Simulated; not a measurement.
# CH₆ClNOSi: single points with varied inputs, part 2 of 2

Gaussian basis; the settings change from run to run. Earlier steps stand in the parts before.

## Step 9: wB97/def2-TZVP

in.yaml

```yaml
crystal:
  periodic: [false, false, false]
  atoms:
    - {symbol: C, position_ang: [-1.471491, 0.122050, -0.204919]}
    - {symbol: Si, position_ang: [0.328954, 0.150648, 0.211206]}
    - {symbol: N, position_ang: [1.190565, -0.834040, -0.865056]}
    - {symbol: O, position_ang: [0.692854, -0.389178, 1.713540]}
    - {symbol: Cl, position_ang: [0.912887, 2.154925, 0.187704]}
    - {symbol: H, position_ang: [-1.641289, 0.456731, -1.231241]}
    - {symbol: H, position_ang: [-2.030053, 0.785507, 0.458112]}
    - {symbol: H, position_ang: [-1.865524, -0.891294, -0.099711]}
    - {symbol: H, position_ang: [2.156026, -1.059042, -0.687918]}
    - {symbol: H, position_ang: [0.980640, -0.834022, -1.849131]}
    - {symbol: H, position_ang: [0.811829, 0.280816, 2.387915]}
basis:
  gaussian: {orbitals: def2-TZVP}
hamiltonian: {xc: {name: wB97}}
output: {forces: true}
```

Launch:

```console
> dft run in.yaml --threads 4 --pin off --events-out ev --progress --plain --max-ram 10444MiB
```

The program printed:

```text
Functional definition: wB97
  name "wB97"
  cite "Chai & Head-Gordon, J. Chem. Phys. 128, 084106 (2008) doi:10.1063/1.2834918"
  cite "Becke, J. Chem. Phys. 107, 8554 (1997) doi:10.1063/1.475007"
  parameter omega = 0.4/bohr
  parameter cx1 = 1.13116
  parameter cx2 = -2.74915
  parameter cx3 = 12.0900
  parameter cx4 = -5.71642
  parameter css1 = -2.55352
  parameter css2 = 11.8926
  parameter css3 = -26.9452
  parameter css4 = 17.0927
  parameter cos1 = 3.99051
  parameter cos2 = -17.0066
  parameter cos3 = 1.07292
  parameter cos4 = 8.88211
  # The coefficients of nought are those of the uniform gas.
  exchange = spin_sum(e_x_unif_sr(omega)*poly(b97_u_x, 1, cx1, cx2, cx3, cx4)) + exact_x_lr(omega)
  correlation = spin_sum(e_c_pw_same_spin*poly(b97_u_same, 1, css1, css2, css3, css4))
      + integral(e_c_pw_opposite_spin*poly(b97_u_opposite, 1, cos1, cos2, cos3, cos4))
1258 factors; their error is unknown
411 factors; integrals over basis functions are off by at most 2.9e-5 eV
mean field evaluation 1: about -25070.4321 eV, gradient 6.7e1 eV
mean field evaluation 2: about -25072.0536 eV, gradient 6.1e1 eV
mean field evaluation 4: about -25078.2297 eV, gradient 2.2e0 eV
mean field evaluation 8: about -25078.2424 eV, gradient 3.8e-2 eV
mean field evaluation 16: about -25078.2173 eV, gradient 5.2e-5 eV
mean field -25078.21731074 eV, -921.6074875434 hartree, gradient 1.2e-5 eV, S^2 0.000000; 0 other end points of the search recorded, 0 dependent functions left out
the calculation of the forces begins
reference -25078.21730035 eV, -921.6074871617 hartree; 29, 29 occupied and 174, 174 virtual orbitals, 1258 factors
Total energy: -25078.21730035 eV, -921.6074871617 hartree
Atom 0 at    -1.471491     0.122050    -0.204919 Å, force     0.036430     0.021629     0.015510 eV/Å
Atom 1 at     0.328954     0.150648     0.211206 Å, force    -0.095038     0.090352    -0.125100 eV/Å
Atom 2 at     1.190565    -0.834040    -0.865056 Å, force     0.062655     0.016527    -0.075531 eV/Å
Atom 3 at     0.692854    -0.389178     1.713540 Å, force     0.028790     0.024390     0.136290 eV/Å
Atom 4 at     0.912887     2.154925     0.187704 Å, force    -0.024748    -0.104809     0.004435 eV/Å
Atom 5 at    -1.641289     0.456731    -1.231241 Å, force    -0.004332     0.003697    -0.016578 eV/Å
Atom 6 at    -2.030053     0.785507     0.458112 Å, force    -0.019536     0.008861     0.007981 eV/Å
Atom 7 at    -1.865524    -0.891294    -0.099711 Å, force    -0.005644    -0.009483     0.000125 eV/Å
Atom 8 at     2.156026    -1.059042    -0.687918 Å, force     0.010596    -0.022184     0.003744 eV/Å
Atom 9 at     0.980640    -0.834022    -1.849131 Å, force    -0.004781    -0.017054    -0.027156 eV/Å
Atom 10 at     0.811829     0.280816     2.387915 Å, force     0.015610    -0.011925     0.076280 eV/Å
Dipole moment:    -0.048568    -0.114726    -0.144841 e Å
```

It took 6 s on 4 threads of Arm Neoverse V1, shared host; peak memory 0.4 GiB.

Largest force 0.181 eV/Å, dipole 0.92 D.

## Step 10: MP2/aug-cc-pVDZ

in.yaml: that of step 9 with these lines changed.

```diff
@@ -15,4 +15,4 @@
 basis:
-  gaussian: {orbitals: def2-TZVP}
-hamiltonian: {xc: {name: wB97}}
-output: {forces: true}
+  gaussian: {orbitals: aug-cc-pVDZ}
+hamiltonian: {xc: {name: HF}}
+correlation: {method: mp2}
```

Same command.

The program printed:

```text
Functional definition: HF
  name "HF"
  cite "Fock, Z. Phys. 61, 126 (1930) doi:10.1007/BF01340294"
  parent pbe
  exchange = exact_x
  correlation = 0
1733 factors; integrals over basis functions are off by at most 1.0e-3 eV
mean field evaluation 1: about -25009.7476 eV, gradient 5.1e1 eV
mean field evaluation 2: about -25009.8804 eV, gradient 5.1e1 eV
mean field evaluation 4: about -25015.1531 eV, gradient 4.0e0 eV
mean field evaluation 8: about -25015.2096 eV, gradient 2.4e-1 eV
mean field -25015.20986759 eV, -919.2920067157 hartree, gradient 2.1e-6 eV, S^2 0.000000; 0 other end points of the search recorded, 0 dependent functions left out
13 core orbitals not correlated: weight in the atoms' cores, before any rotation towards them, 1.000 or more for the frozen orbitals, at most 0.000 for the correlated occupied ones
reference -25015.20986759 eV, -919.2920067157 hartree; 16, 16 occupied and 148, 148 virtual orbitals, 1733 factors
second order -21.27608129 eV of doubles, -0.00000000 eV of singles
Total energy: -25036.48594888 eV, -920.0738882817 hartree
```

Run time: 2.6 s. Hardware: 4 threads of Arm Neoverse V1, shared host; peak memory 0.52 GiB.

## Step 11: The runs in one table

| level | charge | multiplicity | geometry | functions | energy (eV) | time |
| --- | --- | --- | --- | --- | --- | --- |
| wB97M-V/cc-pVTZ-DK | 1 | 2 | relaxed, point charge | 242 | -25120.254 | 56 s |
| PBE-QIDH/ANO-RCC-VTZP | 0 | 1 | shaken | 242 | -25118.765 | 14 s |
| B2PLYP/def2-mTZVPP | 0 | 1 | relaxed | 151 | -25067.376 | 2.9 s |
| RPA/cc-pVTZ-DK | 0 | 1 | shaken | 242 | -25032.674 | 22 s |
| RPBE/cc-pVTZ | 0 | 1 | shaken | 242 | -25072.251 | 2.6 s |
| PBE0-DH/cc-pVTZ-DK | 0 | 3 | shaken | 242 | -25115.233 | 36 s |
| CCSD/def2-mTZVPP | 0 | 1 | relaxed | 151 | -25043.320 | 28 s |
| wB97/def2-TZVP | 0 | 1 | relaxed | 203 | -25078.217 | 6 s |
| MP2/aug-cc-pVDZ | 0 | 1 | relaxed | 177 | -25036.486 | 2.6 s |

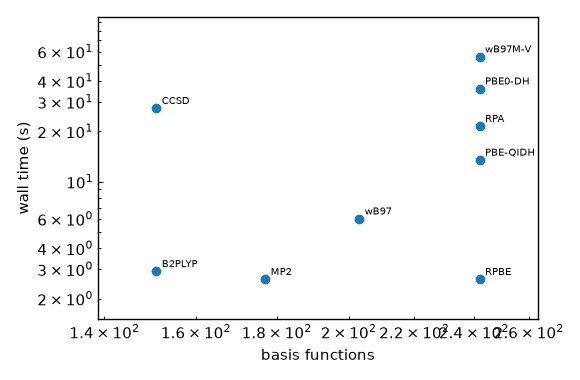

Wall time against the number of basis functions (shared host).

## Step 12: Outcome

The summary covers parts 1 to 2.

| quantity | value |
| --- | --- |
| runs | 9 |
| quickest | RPBE/cc-pVTZ, 2.6 s |
| slowest | wB97M-V/cc-pVTZ-DK, 56 s |
| spread of total energies, same state and geometry | 41.7 eV |

In words: Run time spans a factor of 21, from RPBE/cc-pVTZ to wB97M-V/cc-pVTZ-DK. The jobs differ in tasks and options as well as level. The totals spread over 42 eV; they can't be compared across methods or bases. At the PBE0-D4/def2-TZVP geometry and in the same state, runs without warnings or point charges leave forces up to 0.18 eV/Å (wB97/def2-TZVP), against 20.2 eV/Å where the atoms were moved.
